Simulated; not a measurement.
# Mo_Ga in GaN (F-43m), charge 0

Aim: the structure, spin and electronic states of Mo_Ga in GaN (F-43m) with charge 0. The model is a cell of 54 host atoms with 1 Ga taken out and 1 Mo put in.

Program: an electronic-structure code. Level of theory: plane-wave PAW DFT, r2SCAN; relaxation and single points of a defect supercell. Results are calculated unless marked as measured.

**1. The structure**

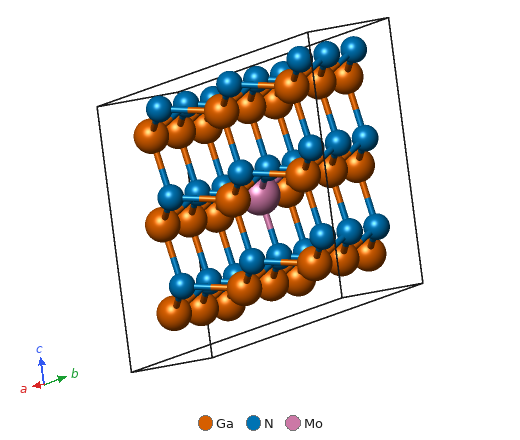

The starting structure, seen slightly off an axis (gallium orange, nitrogen blue, molybdenum pink).

The cell holds 54 atoms: 26 Ga, 27 N and 1 Mo. Its edges and angles: a = 9.542 Å, b = 9.542 Å, c = 9.542 Å, α = 60.0°, β = 60.0°, γ = 60.0°. It derives from GaN (space group F-43m). Nearest the centre at fractional (0.333, 0.667, 0.667): Mo35 at 0.00 Å, N30 at 1.95 Å, N18 at 1.95 Å, N34 at 1.95 Å, N36 at 1.95 Å, Ga33 at 3.18 Å, Ga17 at 3.18 Å, Ga29 at 3.18 Å.

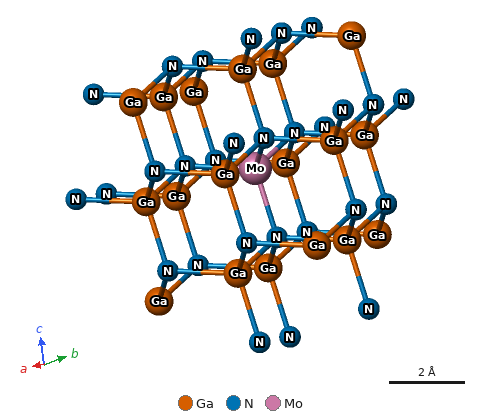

The atoms within 5 Å of the centre.

Coordinates:

```xyz
54
Lattice="0.0000 6.7473 6.7473 6.7473 0.0000 6.7473 6.7473 6.7473 0.0000" Properties=species:S:1:pos:R:3 pbc="T T T"
Ga    0.0000    0.0000    0.0000
N     1.1245    1.1245    1.1245
Ga    2.2491    2.2491    0.0000
N     3.3736    3.3736    1.1245
Ga    4.4982    4.4982    0.0000
N     5.6227    5.6227    1.1245
Ga    2.2491    0.0000    2.2491
N     3.3736    1.1245    3.3736
Ga    4.4982    2.2491    2.2491
N     5.6227    3.3736    3.3736
Ga    6.7473    4.4982    2.2491
N     7.8718    5.6227    3.3736
Ga    4.4982    0.0000    4.4982
N     5.6227    1.1245    5.6227
Ga    6.7473    2.2491    4.4982
N     7.8718    3.3736    5.6227
Ga    8.9964    4.4982    4.4982
N    10.1209    5.6227    5.6227
Ga    0.0000    2.2491    2.2491
N     1.1245    3.3736    3.3736
Ga    2.2491    4.4982    2.2491
N     3.3736    5.6227    3.3736
Ga    4.4982    6.7473    2.2491
N     5.6227    7.8718    3.3736
Ga    2.2491    2.2491    4.4982
N     3.3736    3.3736    5.6227
Ga    4.4982    4.4982    4.4982
N     5.6227    5.6227    5.6227
Ga    6.7473    6.7473    4.4982
N     7.8718    7.8718    5.6227
Ga    4.4982    2.2491    6.7473
N     5.6227    3.3736    7.8718
Ga    6.7473    4.4982    6.7473
N     7.8718    5.6227    7.8718
Mo    8.9964    6.7473    6.7473
N    10.1209    7.8718    7.8718
Ga    0.0000    4.4982    4.4982
N     1.1245    5.6227    5.6227
Ga    2.2491    6.7473    4.4982
N     3.3736    7.8718    5.6227
Ga    4.4982    8.9964    4.4982
N     5.6227   10.1209    5.6227
Ga    2.2491    4.4982    6.7473
N     3.3736    5.6227    7.8718
Ga    4.4982    6.7473    6.7473
N     5.6227    7.8718    7.8718
Ga    6.7473    8.9964    6.7473
N     7.8718   10.1209    7.8718
Ga    4.4982    4.4982    8.9964
N     5.6227    5.6227   10.1209
Ga    6.7473    6.7473    8.9964
N     7.8718    7.8718   10.1209
Ga    8.9964    8.9964    8.9964
N    10.1209   10.1209   10.1209
```

The host's dielectric constants go in as inputs: 6.00 for the electrons alone, 10.56 with the ions, computed on the host (DFPT, PBEsol, on the r2SCAN cell), and a cell off the functional's own equilibrium shifts the ionic part.

The cell's shortest repeat is 9.5 Å.

The run is spin-polarised, with the moment locked to 3 μB.

**2. Relaxation, r2SCAN**

Random displacements of about 0.05 Å break the site symmetry at the start, so that the relaxation can reach a distorted minimum if there is one. Forces are taken on a 2×2×2 shifted mesh. The moment is locked at 3 μB to get this spin state; other moments, where tried, are runs of their own.

q0_M3.relax/input.yaml

```yaml
crystal:
  lattice:
    - [0.0, 6.74729083, 6.74729083]
    - [6.74729083, 0.0, 6.74729083]
    - [6.74729083, 6.74729083, 0.0]
  atoms:
    - { symbol: Ga, position: [0.0, 0.0, 0.0] }
    - { symbol: "N", position: [0.08333333, 0.08333333, 0.08333333] }
    - { symbol: Ga, position: [0.0, 0.0, 0.33333333] }
    - { symbol: "N", position: [0.08333333, 0.08333333, 0.41666667] }
    - { symbol: Ga, position: [0.0, 0.0, 0.66666667] }
    - { symbol: "N", position: [0.08333333, 0.08333333, 0.75] }
    - { symbol: Ga, position: [0.0, 0.33333333, 0.0] }
    - { symbol: "N", position: [0.08333333, 0.41666667, 0.08333333] }
    - { symbol: Ga, position: [0.0, 0.33333333, 0.33333333] }
    - { symbol: "N", position: [0.08333333, 0.41666667, 0.41666667] }
    - { symbol: Ga, position: [0.0, 0.33333333, 0.66666667] }
    - { symbol: "N", position: [0.08333333, 0.41666667, 0.75] }
    - { symbol: Ga, position: [0.0, 0.66666667, 0.0] }
    - { symbol: "N", position: [0.08333333, 0.75, 0.08333333] }
    - { symbol: Ga, position: [0.0, 0.66666667, 0.33333333] }
    - { symbol: "N", position: [0.08333333, 0.75, 0.41666667] }
    - { symbol: Ga, position: [0.0, 0.66666667, 0.66666667] }
    - { symbol: "N", position: [0.08333333, 0.75, 0.75] }
    - { symbol: Ga, position: [0.33333333, 0.0, 0.0] }
    - { symbol: "N", position: [0.41666667, 0.08333333, 0.08333333] }
    - { symbol: Ga, position: [0.33333333, 0.0, 0.33333333] }
    - { symbol: "N", position: [0.41666667, 0.08333333, 0.41666667] }
    - { symbol: Ga, position: [0.33333333, 0.0, 0.66666667] }
    - { symbol: "N", position: [0.41666667, 0.08333333, 0.75] }
    - { symbol: Ga, position: [0.33333333, 0.33333333, 0.0] }
    - { symbol: "N", position: [0.41666667, 0.41666667, 0.08333333] }
    - { symbol: Ga, position: [0.33333333, 0.33333333, 0.33333333] }
    - { symbol: "N", position: [0.41666667, 0.41666667, 0.41666667] }
    - { symbol: Ga, position: [0.33333333, 0.33333333, 0.66666667] }
    - { symbol: "N", position: [0.41666667, 0.41666667, 0.75] }
    - { symbol: Ga, position: [0.33333333, 0.66666667, 0.0] }
    - { symbol: "N", position: [0.41666667, 0.75, 0.08333333] }
    - { symbol: Ga, position: [0.33333333, 0.66666667, 0.33333333] }
    - { symbol: "N", position: [0.41666667, 0.75, 0.41666667] }
    - { symbol: Mo, position: [0.33333333, 0.66666667, 0.66666667], spin: 3.0 }
    - { symbol: "N", position: [0.41666667, 0.75, 0.75] }
    - { symbol: Ga, position: [0.66666667, 0.0, 0.0] }
    - { symbol: "N", position: [0.75, 0.08333333, 0.08333333] }
    - { symbol: Ga, position: [0.66666667, 0.0, 0.33333333] }
    - { symbol: "N", position: [0.75, 0.08333333, 0.41666667] }
    - { symbol: Ga, position: [0.66666667, 0.0, 0.66666667] }
    - { symbol: "N", position: [0.75, 0.08333333, 0.75] }
    - { symbol: Ga, position: [0.66666667, 0.33333333, 0.0] }
    - { symbol: "N", position: [0.75, 0.41666667, 0.08333333] }
    - { symbol: Ga, position: [0.66666667, 0.33333333, 0.33333333] }
    - { symbol: "N", position: [0.75, 0.41666667, 0.41666667] }
    - { symbol: Ga, position: [0.66666667, 0.33333333, 0.66666667] }
    - { symbol: "N", position: [0.75, 0.41666667, 0.75] }
    - { symbol: Ga, position: [0.66666667, 0.66666667, 0.0] }
    - { symbol: "N", position: [0.75, 0.75, 0.08333333] }
    - { symbol: Ga, position: [0.66666667, 0.66666667, 0.33333333] }
    - { symbol: "N", position: [0.75, 0.75, 0.41666667] }
    - { symbol: Ga, position: [0.66666667, 0.66666667, 0.66666667] }
    - { symbol: "N", position: [0.75, 0.75, 0.75] }
  host:
    repeats: [3, 3, 3]
    atoms:
      - { symbol: Ga, position: [0.0, 0.0, 0.0] }
      - { symbol: "N", position: [0.25, 0.25, 0.25] }
basis:
  ecutwfc: 500
  xc_grid: 2
hamiltonian:
  xc: r2scan
  pseudopotentials: { kind: paw, paw: { folder: soft_1 } }
kpoints:
  mp_grid: { grid: [2, 2, 2], shift: [0.5, 0.5, 0.5] }
magnetization:
  spin_polarized: true
  initial_magnetization: 3
  spin_locking: { lock_magnetization: hard }
scf:
  occupations: { method: fixed }
  max_iter: 60
output:
  forces: true
  charged_corrections:
    epsilon: 6.0
    static_epsilon: 10.56
    defect_position: [0.333333, 0.666667, 0.666667]
relax:
  f_tol: 0.02
  max_steps: 80
  random_displacement: { amplitude: 0.05, seed: 3289 }
checkpoint:
  write: "../q0_M3.relax.run"
  compress: false
  write_wavefunctions: true
  write_every: 100000
```

Command:

```bash
$ dft run input.yaml --threads 8 --pin off --max-ram 15073MiB --backend cpu --events-out ev --progress --plain --runs-dir out
```

Numbers of over 12 decimals in the logs are rounded to 6 here.

Log:

```text
[... repeated set-up lines and file paths are left out, and long positions are rounded to six places ...]
Warning: This run holds its total moment fixed (magnetization.spin_locking.lock_magnetization: hard) and mixes its density by anderson or broyden (scf.mixing.algorithm, typed or taken by auto). [...]
Engine: dft, aarch64-unknown-linux-gnu
Pseudopotentials: kind: paw
Pseudopotential: Ga, paw, valence charge 13, recommended cutoff 500 eV (meta_gga), soft_1/Ga.paw
Pseudopotential: N, paw, valence charge 5, recommended cutoff 500 eV (meta_gga), soft_1/N.paw
Pseudopotential: Mo, paw, valence charge 14, recommended cutoff 500 eV (meta_gga), soft_1/Mo.paw
Functional definition: r2SCAN
  parameter k0 = 0.174
  parameter k1 = 0.065
  parameter a1 = 4.9479
  exchange = r2scan_x(k0 = k0, k1 = k1, a1 = a1)
  correlation = r2scan_c
Crystal: 54 atoms, lattice volume = 614.353 Å³
Basis set: ecut = 500 eV, 15593 PW (Γ), exchange–correlation on 144×144×144 points (8 copies of the dense FFT grid, shifted against one another)
Bands: 299, of which v1, the nominal top of the filled ones, is band 244 counted from 1 (243 counted from 0)
Symmetry: 1 space group operations
k-points: 4 of 8 (time reversal used)
Non-local potential: Ga, projectors of the file, l = 0: 2, l = 1: 2, l = 2: 3, l = 3: 1
Non-local potential: N, projectors of the file, l = 0: 2, l = 1: 2, l = 2: 1
Non-local potential: Mo, projectors of the file, l = 0: 3, l = 1: 2, l = 2: 2, l = 3: 1
PAW form: soft (Blöchl's): semilocal exchange-correlation on the pseudo side does not see the compensation charge
PAW frozen core: Ga, regenerated for the run's functional (the file was generated under x = pbe(κ = 0.804, μ = 0.219515), c = pbe(β = 0.066725))
PAW frozen core: N, regenerated for the run's functional (the file was generated under x = pbe(κ = 0.804, μ = 0.219515), c = pbe(β = 0.066725))
PAW frozen core: Mo, regenerated for the run's functional (the file was generated under x = pbe(κ = 0.804, μ = 0.219515), c = pbe(β = 0.066725))
PAW one-centre angular grid: Ga, 590 points (default); XC on 160 Gauss nodes
PAW one-centre angular grid: N, 302 points (default); XC on 160 Gauss nodes
PAW one-centre angular grid: Mo, 590 points (default); XC on 160 Gauss nodes
Initial density: superposition of atomic densities (chi_scale 0.1, normalization cell, long waves kept (reshape's long-wave potential 0.31 eV rms))
Starting moments: Σ|m| = 3 μB on 1 of 54 sites
Initial wavefunctions: pseudopotential atomic-orbital guess
Functional: x = r2scan, c = r2scan; τ floored in thin density (d = 2e-4 eV/Å³)
SCF iter   1: F=—  HF=-113954.517192 eV  |F-HF|=—  |Δ(HF+E_count)|=         —  Δρ=7.74e-2 (↑7.74e-2 ↓5.99e-2)  dr2=1.29e2  dr2_τ=2.73e0  dr2_m=3.52e0  M=3.000 μB ∫|m|=3.212 μB  β_m=1.20  ethr=3.10e-3  ⟨swp⟩=4.5  Hψ=6394  notcnv=0  defer=399
preconditioner: auto → Resta (q_TF=auto, 2.625 Å⁻¹)  ε∞=4.4  [insulator: Δε(μ)=0.040 eV  Ē_g=17.768 eV  n_scr=168 (ndim 8)  ℏωp=32.9 eV  f_vac=0.000  ε∞_Penn≈4.4]
spin=Collinear: Resta preconditioning applied to the charge; magnetization (m = ρ↑ − ρ↓) channel mixes plain (no charge-response kernel on spin).
SCF iter   2: F=—  HF=-113935.028815 eV  |F-HF|=—  |Δ(HF+E_count)|=    1.95e1  Δρ=4.04e-2 (↑3.90e-2 ↓4.04e-2)  dr2=2.47e1  dr2_τ=4.80e-1  dr2_m=1.23e0  M=3.000 μB ∫|m|=3.263 μB  β_m=1.20  ethr=3.10e-3  ⟨swp⟩=3.5  Hψ=4655  notcnv=0  defer=414  κ⁻¹=1.0e0(r=1)
SCF iter   3: F=—  HF=-113934.385847 eV  |F-HF|=—  |Δ(HF+E_count)|=   6.43e-1  Δρ=2.34e-2 (↑2.33e-2 ↓2.34e-2)  dr2=7.98e0  dr2_τ=3.33e-2  dr2_m=8.30e-2  M=3.000 μB ∫|m|=3.190 μB  β_m=1.20  ethr=3.10e-3  ⟨swp⟩=2.6  Hψ=4305  notcnv=0  defer=416  κ⁻¹=9.5e-2(r=2)
SCF iter   4: F=—  HF=-113934.360396 eV  |F-HF|=—  |Δ(HF+E_count)|=   2.55e-2  Δρ=1.38e-2 (↑1.33e-2 ↓1.38e-2)  dr2=2.64e0  dr2_τ=1.87e-2  dr2_m=3.45e-3  M=3.000 μB ∫|m|=3.161 μB  β_m=1.20  ethr=1.64e-3  ⟨swp⟩=2.0  Hψ=3618  notcnv=0  defer=418  κ⁻¹=1.7e-2(r=3)
SCF iter   5: F=—  HF=-113934.280503 eV  |F-HF|=—  |Δ(HF+E_count)|=   7.99e-2  Δρ=5.03e-3 (↑5.03e-3 ↓4.99e-3)  dr2=3.94e-1  dr2_τ=4.21e-3  dr2_m=1.44e-3  M=3.000 μB ∫|m|=3.154 μB  β_m=1.20  ethr=5.42e-4  ⟨swp⟩=2.2  Hψ=3278  notcnv=0  defer=419  κ⁻¹=1.7e-3(r=4)
SCF iter   6: F=—  HF=-113934.285240 eV  |F-HF|=—  |Δ(HF+E_count)|=   4.74e-3  Δρ=2.12e-3 (↑2.11e-3 ↓2.12e-3)  dr2=7.29e-2  dr2_τ=6.91e-4  dr2_m=6.22e-4  M=3.000 μB ∫|m|=3.154 μB  β_m=1.20  ethr=8.10e-5  ⟨swp⟩=3.0  Hψ=3792  notcnv=0  defer=427  κ⁻¹=5.9e-4(r=5)
SCF iter   7: F=—  HF=-113934.311100 eV  |F-HF|=—  |Δ(HF+E_count)|=   2.59e-2  Δρ=1.37e-3 (↑1.32e-3 ↓1.37e-3)  dr2=1.86e-2  dr2_τ=1.13e-4  dr2_m=9.17e-5  M=3.000 μB ∫|m|=3.150 μB  β_m=1.20  ethr=1.50e-5  ⟨swp⟩=3.5  Hψ=3972  notcnv=0  defer=428  κ⁻¹=5.8e-5(r=6)
SCF iter   8: F=—  HF=-113934.320656 eV  |F-HF|=—  |Δ(HF+E_count)|=   9.56e-3  Δρ=7.98e-4 (↑7.98e-4 ↓7.42e-4)  dr2=6.28e-3  dr2_τ=4.38e-5  dr2_m=7.36e-5  M=3.000 μB ∫|m|=3.149 μB  β_m=1.20  ethr=3.82e-6  ⟨swp⟩=2.1  Hψ=3964  notcnv=0  defer=428  κ⁻¹=2.5e-5(r=7)
SCF iter   9: F=—  HF=-113934.323465 eV  |F-HF|=—  |Δ(HF+E_count)|=   2.81e-3  Δρ=1.49e-4 (↑1.34e-4 ↓1.49e-4)  dr2=2.86e-4  dr2_τ=4.90e-6  dr2_m=2.47e-5  M=3.000 μB ∫|m|=3.150 μB  β_m=1.20  ethr=1.29e-6  ⟨swp⟩=2.0  Hψ=4356  notcnv=0  defer=428  κ⁻¹=5.1e-6(r=8)
[...]
relax step   3: F+E_penalty+E_count = -113935.89478097 eV  Δ(F+E_penalty+E_count) = -3.429e-1 eV  max|allowed force component| = 5.932e-2 eV/Å  Δτ_max = 0.0493 Å  (7 SCF iters, dr2 threshold 4.45e-5 eV, accepted)
relax step   4: F+E_penalty+E_count = -113935.89606876 eV  Δ(F+E_penalty+E_count) = -1.288e-3 eV  max|allowed force component| = 4.259e-2 eV/Å  Δτ_max = 0.0047 Å  (8 SCF iters, accepted)
relax step   5: F+E_penalty+E_count = -113935.89622470 eV  Δ(F+E_penalty+E_count) = -1.559e-4 eV  max|allowed force component| = 2.162e-2 eV/Å  Δτ_max = 0.0032 Å  (7 SCF iters, accepted)
relax step   6: F+E_penalty+E_count = -113935.89582244 eV  Δ(F+E_penalty+E_count) = +4.023e-4 eV  max|allowed force component| = 3.627e-2 eV/Å  Δτ_max = 0.0101 Å  (10 SCF iters, rejected (line search))
[...]
relax step   7: F+E_penalty+E_count = -113935.89629669 eV  Δ(F+E_penalty+E_count) = -7.199e-5 eV  max|allowed force component| = 1.197e-2 eV/Å  Δτ_max = 0.0051 Å  (9 SCF iters, accepted)
NSCF: frozen V_eff on 4 k-points
the band table was solved once a step of the walk had ended and its energy, with any forces and stress, was formed, with the checks that follow a solve (9456 applications of the Hamiltonian). They found nothing against the state; [...]
iter 1 solved again at ethr=9.80e-12 eV; its pass at ethr=3.10e-3 eV (dr2=4.77e-8 eV) is discarded
SCF iter   1: F=—  HF=-113935.896297 eV  |F-HF|=—  |Δ(HF+E_count)|=         —  Δρ=2.09e-6 (↑2.09e-6 ↓1.49e-6)  dr2=4.77e-8  dr2_τ=8.61e-10  dr2_m=2.77e-9  M=3.000 μB ∫|m|=3.153 μB  β_m=1.20  ethr=9.80e-12  ⟨swp⟩=1.0  Hψ=6640  notcnv=0
SCF iter   2: F=-113935.896297 eV  HF=-113935.896297 eV  |F-HF|=4.31e-9  |Δ(HF+E_count)|=   1.90e-8  Δρ=1.51e-6 (↑1.51e-6 ↓1.21e-6)  dr2=3.92e-8  dr2_τ=2.85e-10  dr2_m=5.45e-10  M=3.000 μB ∫|m|=3.153 μB  ethr=9.80e-12  ⟨swp⟩=3.0  Hψ=6246  notcnv=0
SCF 8 converged in 2 iterations: F = -113935.896297 eV  dr2 = 3.92e-8
NSCF: frozen V_eff on 4 k-points
the band table was solved once a step of the walk had ended and its energy, with any forces and stress, was formed, with the checks that follow a solve (7171 applications of the Hamiltonian). They found nothing against the state; [...]
SCF converged after 2 iterations
Stability not checked: this state was not tested for a lower state beside it, because the mixer in use, unlike msr1, does not test its closes by its own steps (another_mixer; see scf.mixing.algorithm and scf.lower_state_search)
Magnetization: 3.0000 μB (245.0000 up, 242.0000 down)
Absolute magnetization: 3.1406 μB (∫|ρ↑−ρ↓|, with the PAW one-centre terms)
Spin contamination: 0.0192 ħ² per cell (⟨S²⟩ above its minimum at these occupations)
Per-site moments (μB) at R_I (Å): [(0.00110138, 0.802665), (0.00502168, 0.802840), (0.000864334, 0.803121), [... 51 left out ...]
Free energy (F): -113935.896297 eV
Harris-Foulkes:  -113935.896297 eV  (|F-HF|=4.31e-9)
Internal energy: -113935.896297 eV  (E = F + TS)
E sigma→0 (E₀):  -113935.896297 eV
Fermi energy:    12.591709 (↑ 12.647325, ↓ 9.527310) eV
--- Per-component energies (eV) ---
  E_band       = -476.914714
  E_kinetic    = 6811.466152
  E_local      = -37805.957896  (includes V_loc(G=0)·N_el)
  E_nonlocal   = -1192.179971
  E_hartree    = 23699.455002
  E_xc         = -3244.046640
  E_vxc        = -3971.991208  (∫ρ·V_xc dr)
  E_paw        = -59035.097012  (= ΣΔE_a)
  E_vpaw       = -11936.901666  (= ΣTr[D̂ρ^β])
  E_aug_tail   = 0.000472  (compensation charges beyond the density's cutoff)
  E_vtau       = 219.739428  (kinetic-family band-sum trace: ∫τ·v_τ [+ j·A + Jᵃ·Aᵃ] dr)
  E_ewald      = -43151.537254
  E_core_change = -17.999150  (= ΣΔE_core)
  E_smearing   = -0.000000  (= −TS)
  E_closure    = 0.000000  (closes the sum)
  Σ components = -113935.896297   (vs F -113935.896297, Δ=0.00e0)
--- Forces (eV/Å), atoms counted from 1 ---
  atom   1  Ga    -0.00061642     0.00078527    -0.00051364
  atom   2  N      0.00082710     0.00066607     0.00067210
  [... 14 atoms left out ...]
  atom  17  Ga    -0.00347030     0.00532091     0.00516011
  atom  18  N     -0.00315948     0.00061569    -0.00165444
  [... 6 atoms left out ...]
  atom  25  Ga    -0.00151142     0.00199330    -0.00160760
  [... 3 atoms left out ...]
  atom  29  Ga     0.00505583    -0.00228238     0.00449379
  atom  30  N      0.00005278    -0.00336143     0.00011544
  [... 2 atoms left out ...]
  atom  33  Ga     0.00518267     0.00499830    -0.00430798
  atom  34  N      0.00206105     0.00418790    -0.00683021
  atom  35  Mo    -0.01135807    -0.01186660    -0.00038459
  atom  36  N      0.00241327     0.00444564     0.00193656
  [... 10 atoms left out ...]
  atom  47  Ga     0.00112517     0.00088021    -0.00128697
  [... 7 atoms left out ...]
  max |Σ_I F_I| component: 1.30e-3 eV/Å
--- Band table (eV; the first three rows and the last of 8) ---
  k-point 0 ↑: bands = ["-52.3942", "-25.9859", "-25.9734", "-25.9723", [... 291 left out ...] "19.0322", "19.0335", "19.1685", "19.3146"]
  k-point 1 ↑: bands = ["-52.3942", "-25.9859", "-25.9734", "-25.9723", [... 291 left out ...] "18.9107", "18.9182", "19.0393", "19.4537"]
  [... further k-points left out ...]
--- Relaxed structure (7 steps of the walk, 6 accepted, 0 SCFs on fresh bases) ---
  F+E_penalty+E_count = -113935.89629669 eV   max|allowed force component| = 1.197e-2 eV/Å
  atoms:
    - { symbol: Ga, position: [-0.000357, 0.000389, 7.577422609693369e-5] }
    - { symbol: N, position: [0.083354, 0.083436, 0.083126] }
    [... 14 atoms left out ...]
    - { symbol: Ga, position: [-0.002966, 0.666616, 0.666282] }
    - { symbol: N, position: [0.073325, 0.753546, 0.753200] }
    [... 6 atoms left out ...]
    - { symbol: Ga, position: [0.332582, 0.331866, 0.002641] }
    [... 3 atoms left out ...]
    - { symbol: Ga, position: [0.333052, 0.330583, 0.666283] }
    - { symbol: N, position: [0.420005, 0.406810, 0.753240] }
    [... 2 atoms left out ...]
    - { symbol: Ga, position: [0.333055, 0.666624, 0.330325] }
    - { symbol: N, position: [0.419920, 0.753504, 0.406691] }
    - { symbol: Mo, position: [0.333942, 0.667414, 0.667591] }
    - { symbol: N, position: [0.420045, 0.753607, 0.753295] }
    [... 10 atoms left out ...]
    - { symbol: Ga, position: [0.669420, 0.331807, 0.665834] }
    [... 7 atoms left out ...]
```

Elapsed: 7.2 min, on 8 threads of Arm Neoverse V2, shared host; peak memory 9.8 GiB.

(Part 1 of 2 ends here.)

[Logs are printed without paths, hosts, clocks, repeated set-up lines and the standing remarks that a program may print on its own settings, such as how far it seeks lower states.]

[Hosts, paths, dates, database ids (printed as entryN), source tags and the programs' standing remarks are cut or masked in the printed files.]

[A defect's name tells the site on which it was built; relaxed atoms can leave that site.]

[For some hosts the program warned that the k-mesh of the response run may be too coarse for force constants and the static dielectric constant; such warnings are not shown here.]
